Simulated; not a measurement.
# Bands of HgSe along high-symmetry lines

HgSe in the cubic space group F4̄3m; a = 6.078 Å. The bands below were taken from an LDA calculation by the program (a plane-wave cutoff of 420 eV and 12 × 12 × 12 k-points). Dots are the computed points. Zero is the Fermi level.

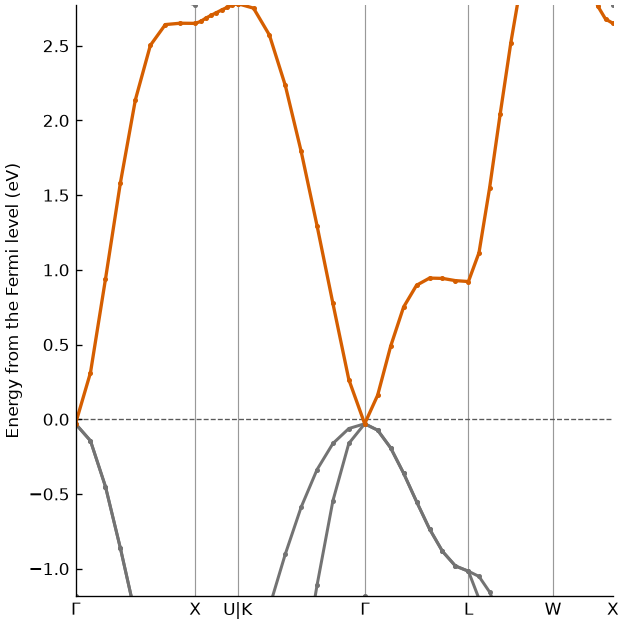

There is no gap: one band passes through the Fermi level on the path. It runs from −0.03 eV at Γ to 3.52 eV at W. No spin–orbit coupling is included, which for Hg changes the bands noticeably.

Run times and hardware (LDA, HgSe, 2 atoms, k-mesh 12×12×12, cutoff 420 eV), all on 4 threads of AMD EPYC 9R14 (Zen 4), shared host:

| run | dense mesh | wall time |
| --- | --- | --- |
| SCF | – | 1.6 s |
| SCF, dense-mesh levels and bands, from a saved state | 18×18×18 | 4.7 s |
